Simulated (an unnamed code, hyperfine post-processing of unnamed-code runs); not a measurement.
# Hyperfine shifts in GdZnPO from spin-polarised DFT, part 2 of 2

How far does Gd shift the 31P, 17O and 67Zn resonances of GdZnPO at 340 K?

DFT, PBEsol+U, plane-wave PAW, default files, collinear spin, scalar-relativistic.

So far: Set-up; All moments parallel; One ion reversed at a time.

### Step 4. Other levels of theory

Spin transfer to the ligands hangs on how far the functional delocalises the open shell, so other levels show how much the fields depend on it.

Contact fields (T) with all moments parallel; times on 4 threads of Arm Neoverse V2, shared host. B3LYP ran on a 4×4×4 mesh, against 6×6×6 for the first row. Each level takes the cutoff that its files ask for.

```tsv
level	moment (μB)	time	P	O	Zn
PBEsol +U Gd 8 eV	14.00	18 s	-1.55	-1.84	-1.35
LDA +U Gd 6 eV	14.00	15 s	-1.40	-1.82	-1.20
r2SCAN	14.00	36 s	-1.33	-2.01	-1.43
B3LYP	14.00	68 s	-0.839	-1.28	-0.978
```

### Step 5. Scaling to the paramagnet

The shift is δ = B · g μB (S + 1) / (3 k_B (T − Θ)) with g = 2; at 340 K and Θ = 0 K one tesla gives 5927 ppm. The anisotropy is a sum over point dipoles on the Gd ions, scaled alike; on atoms bound to Gd, spin in their own p shell adds an anisotropy that this leaves out.

```tsv
site	nucleus	δ_iso (ppm)	reduced anisotropy (ppm)	asymmetry
P	31P	-9170	2700	0.00
O	17O	-10900	-3970	0.00
Zn	67Zn	-8030	4120	0.00
```

The reduced anisotropy is δ_zz − δ_iso, with zz the principal value farthest from δ_iso. The flips give a small Θ, as is common among 4f⁷ ions.

31P MAS at 11.7 T (201.8 MHz), 60 kHz, 340 K; contact and dipolar shift alone, no orbital or quadrupolar part; lines under 1.5 % of the strongest are left out. NMR lines, with heights relative to the strongest:

```tsv
position (ppm)	label	intensity
-11250.0	P -7	1.8
-10952.7	P -6	6.5
-10655.5	P -5	28
-10358.2	P -4	86
-10060.9	P -3	100
-9763.7	P -2	63
-9466.4	P -1	33
-9169.2	P centre	23
-8871.9	P +1	36
-8574.6	P +2	42
-8277.4	P +3	17
-7980.1	P +4	29
-7682.8	P +5	22
-7385.6	P +6	32
-7088.3	P +7	25
-6791.1	P +8	15
-6493.8	P +9	7.3
-6196.5	P +10	2.9
```

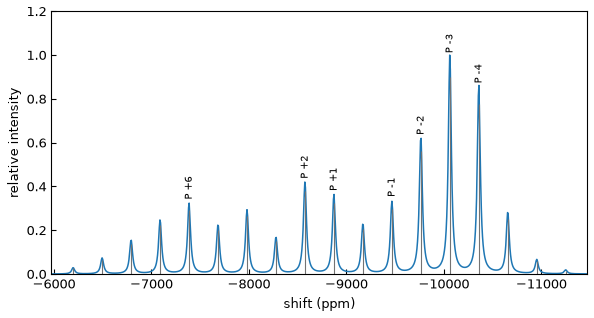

The NMR spectrum, broadened with Lorentzians of width 37 ppm; bars mark the lines.

67Zn MAS at 11.7 T (31.2 MHz), 60 kHz, 340 K; contact and dipolar shift alone, no orbital or quadrupolar part; lines under 1.5 % of the strongest are left out. Lines of the NMR spectrum (strongest = 100):

```tsv
position (ppm)	label	intensity
-11869.3	Zn -2	4.5
-9948.1	Zn -1	50
-8027.0	Zn centre	100
-6105.9	Zn +1	25
-4184.7	Zn +2	14
-2263.6	Zn +3	1.9
```

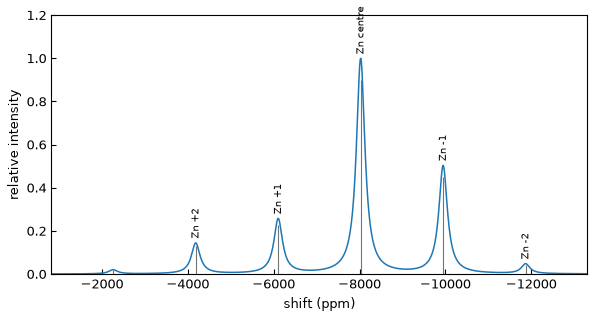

The NMR spectrum, broadened with Lorentzians of width 240 ppm; bars mark the lines.

### Step 6. A run that failed

One trial run was spoilt on purpose (an unknown element).

The input, input.yaml:

```yaml
crystal:
  lattice:
    - [1.9677440335, 1.1360775474, 10.2175061798]
    - [-1.9677440335, 1.1360775474, 10.2175061798]
    - [0.0, -2.2721550949, 10.2175061798]
  atoms:
    - { symbol: gd, position: [0.6197989598, 0.6197989598, 0.6197989598], spin: 7.0 }
    - { symbol: Gd, position: [0.3802010402, 0.3802010402, 0.3802010402], spin: 7.0 }
    - { symbol: Zn, position: [0.1963170332, 0.1963170332, 0.1963170332] }
    - { symbol: Zn, position: [0.8036829668, 0.8036829668, 0.8036829668] }
    - { symbol: P, position: [0.8871628474, 0.8871628474, 0.8871628474] }
    - { symbol: P, position: [0.1128371526, 0.1128371526, 0.1128371526] }
    - { symbol: O, position: [0.3054258121, 0.3054258121, 0.3054258121] }
    - { symbol: O, position: [0.6945741879, 0.6945741879, 0.6945741879] }
magnetization:
  spin_polarized: true
kpoints:
  mp_grid: { grid: [6, 6, 6] }
scf:
  lower_state_search: "off"
  occupations: { method: fermi_dirac, width: 0.02 }
  max_iter: 80
hamiltonian:
  xc: pbesol
  hubbard: [{ species: Gd, l: f, u_eff: 8 }]
output:
  efg:
    contact_densities: true
    quadrupole_moments_barn: { Gd: 1.27, Zn: 0.122, O: -0.02558 }
  forces: true
```

On the command line:

```bash
dft run input.yaml --threads 4 --pin off --max-ram 8192MiB --backend cpu --events-out ev --progress --plain --runs-dir out
```

The log of the run:

```text
Error: YAML parse error: error: line 7 column 17: `gd` is not an element symbol (H … Og, case-exact)
 --> <input>:7:17
  |
5 |     - [0.0, -2.2721550949, 10.2175061798]
6 |   atoms:
7 |     - { symbol: gd, position: [0.6197989598, 0.6197989598, 0.6197989598], spin: 7…
  |                 ^ `gd` is not an element symbol (H … Og, case-exact)
8 |     - { symbol: Gd, position: [0.3802010402, 0.3802010402, 0.3802010402], spin: 7…
9 |     - { symbol: Zn, position: [0.1963170332, 0.1963170332, 0.1963170332] }
  |
```

Run time: 0.02 s. Hardware: 4 threads of Arm Neoverse V2, shared host; peak memory 0.02 GiB.

The program refused it. It gives no fields.

### Step 7. What came out

| Item | Value |
| --- | --- |
| spin of Gd | 3.50 |
| Weiss constant, mean field (rough, not used) | -7 K |
| 31P contact shift at 340 K, Θ = 0 K | -9170 ppm |
| 17O contact shift at 340 K, Θ = 0 K | -10900 ppm |
| 67Zn contact shift at 340 K, Θ = 0 K | -8030 ppm |

What this shows: At 340 K the Gd moments shift 31P on P by -9170 ppm, 17O on O by -10900 ppm and 67Zn on Zn by -8030 ppm, scaled with a pure Curie law. No measured Weiss constant is at hand, and the one from single flips is too rough to scale with, so the shifts are given for a pure Curie law; each 30 K of Θ would move them by about 9 %. Over the levels shown that keep the moment, the field at P runs from -1.55 T (PBEsol +U Gd 8 eV) to -0.839 T (B3LYP). 1 further run of this session (trial settings, or flips that did not finish) is not shown. The shift of P is negative: the spin density at the nucleus is opposite to the Gd moments, the mark of spin polarisation outweighing delocalisation. All this holds only well above the ordering temperature and the strongest exchange, neither of which is computed. The orbital (chemical) shift and the pseudocontact shift from g anisotropy are not included. The contact density that the log prints at Gd itself is not to be used: it has the opposite sign to measured fields of 4f⁷ ions. Fields at its neighbours can be tens of per cent off. For anions bound to the magnetic ion the point-dipole anisotropy lacks the spin in their own p orbitals, and their lines are broad and relax fast. On O total and valence fields differ by over a quarter of the total (by up to 0.33 times the total); that core part hangs on the functional and on the program's treatment of the cores, and where it exceeds the total neither size nor sign of the shift is settled. The dipole sum is for a spherical crystallite; bulk susceptibility, which broadens real lines, and quadrupolar couplings are left out.

[Logs are printed without paths, hosts, clocks, repeated set-up lines and the standing remarks that a program may print on its own settings, such as how far it seeks lower states.]

[Hosts, paths, dates, database ids (printed as entryN), source tags and the programs' standing remarks are cut or masked in the printed files.]
